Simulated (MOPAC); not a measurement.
# PM6-ORG run of C5H11Cl (2-chloro-2-methylbutane)

Aim: the adiabatic ionisation energy of C5H11Cl (2-chloro-2-methylbutane) at PM6-ORG, from 2 runs. 

Program for the calculation: MOPAC 23.2.5.

10 further runs of the same task are left out: 2 that didn't finish, 8 set aside as unsound or not needed.

**Experimental background.**

CRC Handbook of Chemistry and Physics quotes, for the gas at 298.15 K: heat of formation -48.3 kcal/mol.

The results are compared with them further down.

**1. The molecule**

The species is C5H11Cl (17 atoms), meant as a singlet with charge 0. As SMILES, `CCC(C)(C)Cl`. All atoms were displaced at random from a relaxed shape. The run starts from this shape.

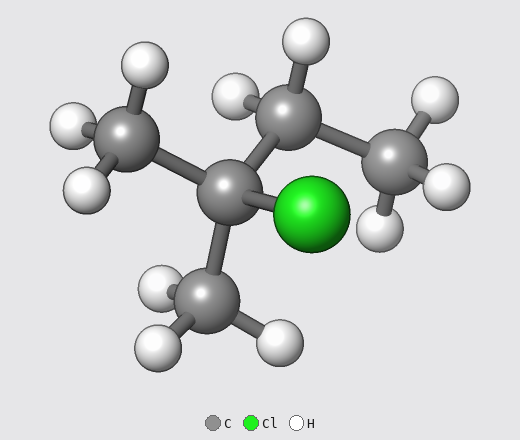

The structure, seen from a chosen angle (carbon grey, chlorine green, hydrogen white).

**2. A geometry optimisation at PM6-ORG**

input.mop

```
PM6-ORG GNORM=0.01 DISP GRADIENTS CYCLES=300 EF SINGLET PRECISE AUX(PRECISION=9) THREADS=1
2-chloro-2-methylbutane
CCC(C)(C)Cl
C     -1.413243    -0.621699    -1.370555
C     -0.155734    -0.904368    -0.534521
C      0.116858     0.122910     0.547970
C      1.374165    -0.271246     1.341196
C      0.229433     1.537190     0.007603
Cl    -1.251353     0.095254     1.735066
H     -1.270649     0.263174    -1.980420
H     -1.593993    -1.459944    -2.025575
H     -2.285538    -0.497904    -0.732573
H     -0.274827    -1.903610    -0.058764
H      0.716966    -0.975074    -1.171204
H      1.256253    -1.244975     1.744079
H      1.541266     0.427466     2.148074
H      2.228924    -0.246594     0.701725
H      1.007825     1.556427    -0.749855
H     -0.707047     1.864300    -0.409592
H      0.517478     2.213067     0.823718
```

Run with:

```sh
$ mopac input.mop
```

input.out:

```text
MOPAC v23.2.5
PM6-ORG CALCULATION RESULTS
[...]
 *  GNORM      - EXIT WHEN GRADIENT NORM DROPS BELOW 0.010
[...]
           Empirical Formula: C5 H11 Cl  =    17 atoms
      MOLECULAR POINT GROUP   :   C1
[...]
 CYCLE:     1 TIME:   0.012 TIME LEFT:  2.00D  GRAD.:    68.514 HEAT: -44.32844
[...]
 CYCLE:    79 TIME:   0.008 TIME LEFT:  2.00D  GRAD.:     0.010 HEAT: -47.35836
[...]
     SCF FIELD WAS ACHIEVED
[...]
                              SUM =        -47.35836 KCAL/MOL = FINAL HEAT OF FORMATION
          TOTAL ENERGY            =      -1032.11730 EV
          ELECTRONIC ENERGY       =      -4639.64741 EV
          CORE-CORE REPULSION     =       3607.53011 EV
          COSMO AREA              =        145.92 SQUARE ANGSTROMS
          COSMO VOLUME            =        145.75 CUBIC ANGSTROMS
          GRADIENT NORM           =          0.00999          =       0.00242 PER ATOM
          IONIZATION POTENTIAL    =         10.575818 EV
          HOMO LUMO ENERGIES (EV) =        -10.576  0.822
          NO. OF FILLED LEVELS    =         19
          MOLECULAR WEIGHT        =        106.5949         POINT GROUP:  C1
[...]
                             CARTESIAN COORDINATES
   1    C       -1.425210098    -0.637714203    -1.360417700
   2    C       -0.162354739    -0.921686711    -0.542310883
   3    C        0.151879832     0.120002284     0.531984753
   4    C        1.372869301    -0.271690118     1.357310714
   5    C        0.243236092     1.549129303     0.018290477
   6   Cl       -1.263466275     0.103271439     1.725179506
   7    H       -1.342421385     0.285265933    -1.944523895
   8    H       -1.606633586    -1.453781084    -2.067281557
   9    H       -2.318347622    -0.554016531    -0.729954274
  10    H       -0.254074996    -1.923629611    -0.082710045
  11    H        0.701878045    -0.993124369    -1.228989692
  12    H        1.273080937    -1.269772063     1.803388501
  13    H        1.559442260     0.427575965     2.182768406
[...]
              NET ATOMIC CHARGES AND DIPOLE CONTRIBUTIONS
  ATOM NO.   TYPE          CHARGE      No. of ELECS.   s-Pop       p-Pop       d-Pop
    1          C          -0.151840        4.1518     0.97819     3.17365
    2          C          -0.122592        4.1226     1.00724     3.11535
    3          C           0.222478        3.7775     1.06167     2.71585
    4          C          -0.205428        4.2054     0.99026     3.21516
    5          C          -0.201405        4.2014     0.98823     3.21317
    6         Cl          -0.288426        7.2884     1.97286     5.30546     0.01010
    7          H           0.052204        0.9478     0.94780
    8          H           0.053349        0.9467     0.94665
    9          H           0.070344        0.9297     0.92966
   10          H           0.070643        0.9294     0.92936
   11          H           0.061876        0.9381     0.93812
   12          H           0.075424        0.9246     0.92458
[...]
 DIPOLE           X         Y         Z       TOTAL
 POINT-CHG.     2.059    -0.015    -1.942     2.831
 HYBRID         0.226     0.025    -0.108     0.251
 SUM            2.285     0.010    -2.050     3.070
[...]
 * JOB ENDED NORMALLY *
[...]
```

Wall time 0.72 s (1 thread of Arm Neoverse N1, shared host).

Steps, from the record of the run:

```tsv
step	energy from the first frame kept (eV)	largest force (eV/Å)
0	0.0000	1.3828
4	-0.1078	0.5739
8	-0.1235	0.2964
12	-0.1290	0.1098
16	-0.1308	0.0427
20	-0.1310	0.0127
24	-0.1311	0.0057
28	-0.1311	0.0069
32	-0.1312	0.0075
36	-0.1312	0.0054
40	-0.1313	0.0032
44	-0.1313	0.0047
48	-0.1313	0.0073
52	-0.1314	0.0023
56	-0.1314	0.0018
60	-0.1314	0.0018
64	-0.1314	0.0016
68	-0.1313	0.0150
72	-0.1314	0.0007
76	-0.1314	0.0002
78	-0.1314	0.0002
```

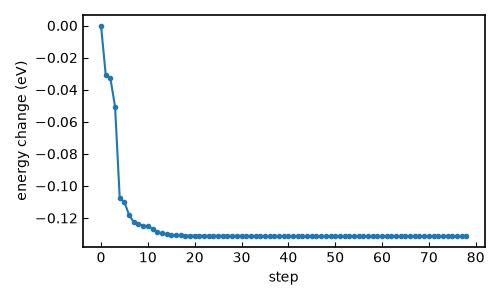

Energy along the run.

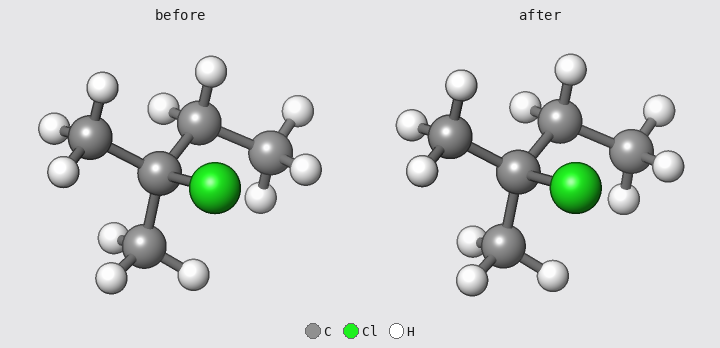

Before and after, at one scale.

After the run. Bond lengths: C1–C2 1.531 Å, C2–C3 1.529 Å, C3–C4 1.525 Å, C3–C5 1.521 Å, C3–Cl6 1.851 Å, C1–H7 1.095 Å, C1–H8 1.095 Å, C1–H9 1.096 Å, C2–H10 1.106 Å, C2–H11 1.106 Å, C4–H12 1.098 Å, C4–H13 1.098 Å, C4–H14 1.098 Å, C5–H15 1.098 Å, C5–H16 1.098 Å, C5–H17 1.098 Å. Some angles: C1–C2–C3 114.7°, C2–C3–C4 111.7°, C2–C3–C5 114.5°, C2–C3–Cl6 106.8°, C4–C3–C5 112.1°, C4–C3–Cl6 105.1°, C5–C3–Cl6 105.8°, C1–C2–H10 108.8°, C1–C2–H11 108.9°, C3–C2–H10 110.0°.

**3. The doublet cation: a geometry optimisation at PM6-ORG**

run.mop

```
DOUBLET DISP GNORM=0.05 UHF CHARGE=1 CYCLES=300 PM6-ORG AUX(PRECISION=6) THREADS=1
optimise of C5H11Cl

C     -1.425210 +1    -0.637714 +1    -1.360418 +1
C     -0.162355 +1    -0.921687 +1    -0.542311 +1
C      0.151880 +1     0.120002 +1     0.531985 +1
C      1.372869 +1    -0.271690 +1     1.357311 +1
C      0.243236 +1     1.549129 +1     0.018290 +1
Cl    -1.263466 +1     0.103271 +1     1.725180 +1
H     -1.342421 +1     0.285266 +1    -1.944524 +1
H     -1.606634 +1    -1.453781 +1    -2.067282 +1
H     -2.318348 +1    -0.554017 +1    -0.729954 +1
H     -0.254075 +1    -1.923630 +1    -0.082710 +1
H      0.701878 +1    -0.993124 +1    -1.228990 +1
H      1.273081 +1    -1.269772 +1     1.803389 +1
H      1.559442 +1     0.427576 +1     2.182768 +1
H      2.279525 +1    -0.285565 +1     0.738504 +1
H      1.015572 +1     1.638183 +1    -0.756765 +1
H     -0.696534 +1     1.901908 +1    -0.426003 +1
H      0.497106 +1     2.261165 +1     0.814371 +1
```

Run with:

```sh
$ mopac run.mop
```

run.out:

```text
MOPAC v23.2.5
PM6-ORG CALCULATION RESULTS
[...]
 *  GNORM      - EXIT WHEN GRADIENT NORM DROPS BELOW 0.050
[...]
           Empirical Formula: C5 H11 Cl  =    17 atoms
      MOLECULAR POINT GROUP   :   C1
[...]
 CYCLE:     1 TIME:   0.082 TIME LEFT:  2.00D  GRAD.:    55.167 HEAT:  187.5586
[...]
 CYCLE:   103 TIME:   0.008 TIME LEFT:  2.00D  GRAD.:     0.040 HEAT:  177.5291
[...]
     SCF FIELD WAS ACHIEVED
[...]
                              SUM =        177.52914 KCAL/MOL = FINAL HEAT OF FORMATION
          TOTAL ENERGY            =      -1022.09394 EV
          ELECTRONIC ENERGY       =      -4658.90662 EV
          CORE-CORE REPULSION     =       3636.81268 EV
          COSMO AREA              =        142.24 SQUARE ANGSTROMS
          COSMO VOLUME            =        141.04 CUBIC ANGSTROMS
          GRADIENT NORM           =          0.03971          =       0.00963 PER ATOM
          IONIZATION POTENTIAL    =         16.558036 EV
          ALPHA SOMO LUMO (EV)    =        -16.874 -5.793
          BETA  SOMO LUMO (EV)    =        -16.558 -8.125
          NO. OF ALPHA ELECTRONS  =         19
          NO. OF BETA  ELECTRONS  =         18
          MOLECULAR WEIGHT        =        106.5949         POINT GROUP:  C1
[...]
                             CARTESIAN COORDINATES
   1    C       -1.536808999    -0.728539459    -0.962616054
   2    C       -0.039871830    -0.833766489    -0.679142993
   3    C        0.338715992     0.160686981     0.404430240
   4    C        1.302892674    -0.297350506     1.449183152
   5    C        0.426866492     1.599889935     0.003547469
   6   Cl       -1.438856320     0.074170511     1.348972229
   7    H       -1.811110087     0.182233072    -1.526431350
   8    H       -1.944010890    -1.626652965    -1.460286640
   9    H       -2.204526575    -0.784239665     0.007908361
  10    H        0.234233260    -1.873609901    -0.408782495
  11    H        0.538302592    -0.647128197    -1.608527615
  12    H        1.116146511    -1.317718485     1.819854813
  13    H        1.367627041     0.374376472     2.320591734
[...]
              NET ATOMIC CHARGES AND DIPOLE CONTRIBUTIONS
  ATOM NO.   TYPE          CHARGE      No. of ELECS.   s-Pop       p-Pop       d-Pop
    1          C          -0.079895        4.0799     1.01073     3.06917
    2          C          -0.187447        4.1874     1.01414     3.17330
    3          C           0.326505        3.6735     1.11309     2.56040
    4          C          -0.254158        4.2542     0.99116     3.26300
    5          C          -0.251787        4.2518     0.99127     3.26052
    6         Cl           0.178273        6.8217     1.97686     4.83102     0.01385
    7          H           0.102618        0.8974     0.89738
    8          H           0.122083        0.8779     0.87792
    9          H           0.109799        0.8902     0.89020
   10          H           0.112338        0.8877     0.88766
   11          H           0.125375        0.8746     0.87463
   12          H           0.110463        0.8895     0.88954
[...]
 DIPOLE           X         Y         Z       TOTAL
 POINT-CHG.     0.711    -0.363    -1.395     1.607
 HYBRID        -0.218    -0.098     0.053     0.245
 SUM            0.492    -0.460    -1.341     1.501
[...]
                    (S**2)  =    0.761428
[...]
 * JOB ENDED NORMALLY *
[...]
```

Wall time 1.6 s (1 thread of Arm Neoverse N1, shared host).

The path in brief:

```tsv
step	energy from the first frame kept (eV)	largest force (eV/Å)
0	0.0000	1.8545
5	-0.1421	0.1926
10	-0.1550	0.2558
15	-0.1614	0.0677
20	-0.1654	0.0794
25	-0.1832	0.2116
30	-0.2978	0.8813
35	-0.3725	0.3745
40	-0.3906	0.1117
45	-0.4128	0.0899
50	-0.4270	0.0610
55	-0.4314	0.0430
60	-0.4327	0.0789
65	-0.4336	0.0340
70	-0.4341	0.0382
75	-0.4344	0.0113
80	-0.4347	0.0184
85	-0.4349	0.0073
90	-0.4349	0.0027
95	-0.4349	0.0029
100	-0.4349	0.0011
102	-0.4349	0.0007
```

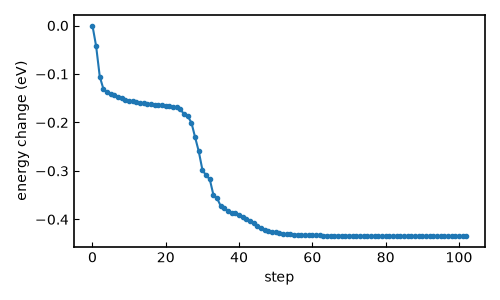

Energy along the run.

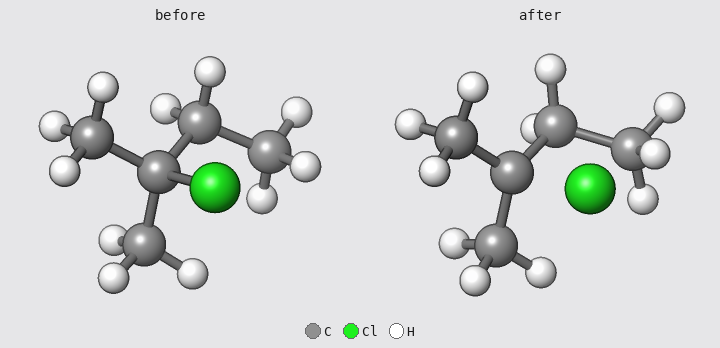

Before and after, at one scale.

After the run. Bond lengths: C1–C2 1.527 Å, C2–C3 1.519 Å, C3–C4 1.494 Å, C3–C5 1.497 Å, C3–Cl6 2.015 Å, C1–H7 1.106 Å, C1–H8 1.105 Å, C1–H9 1.179 Å, C2–H10 1.109 Å, C2–H11 1.110 Å, C4–H12 1.102 Å, C4–H13 1.102 Å, C4–H14 1.105 Å, C5–H15 1.105 Å, C5–H16 1.101 Å, C5–H17 1.102 Å. Some angles: C1–C2–C3 109.4°, C2–C3–C4 117.3°, C2–C3–C5 117.0°, C2–C3–Cl6 95.0°, C4–C3–C5 116.4°, C4–C3–Cl6 103.2°, C5–C3–Cl6 102.6°, C1–C2–H10 110.6°, C1–C2–H11 110.1°, C3–C2–H10 112.2°.

**4. Outcome**

Level: PM6-ORG.

```
                                                               quantity           value
                                run 1, PM6-ORG: total energy at the end    -37.92961 Eh
                                          run 1, PM6-ORG: dipole moment          3.07 D
                                            run 1, PM6-ORG: HOMO energy       -10.58 eV
                                            run 1, PM6-ORG: LUMO energy         0.82 eV
                                          run 1, PM6-ORG: HOMO–LUMO gap        11.40 eV
                                      run 1, PM6-ORG: dispersion energy  -137.31 kJ/mol
                                      run 1, PM6-ORG: heat of formation  -47.4 kcal/mol
                                doublet cation: total energy at the end    -37.56126 Eh
                             doublet cation: HOMO energy (over α and β)       -16.56 eV
                             doublet cation: LUMO energy (over α and β)        -8.12 eV
                                      doublet cation: dispersion energy  -161.46 kJ/mol
                                      doublet cation: heat of formation  177.5 kcal/mol
                                                   doublet cation: ⟨S²⟩           0.761
adiabatic ionisation energy (to the doublet cation, no zero-point term)        9.752 eV
```

The adiabatic ionisation energy (to the doublet cation, no zero-point term) is 9.75 eV (225 kcal/mol). The optimisation (run 1, PM6-ORG) took 78 steps and changed the energy by -0.131 eV. The measured heat of formation at 298 K is -48.3 kcal/mol (CRC Handbook of Chemistry and Physics); the method is off by +1.0 kcal/mol. The optimisation (doublet cation) took 102 steps and changed the energy by -0.435 eV.
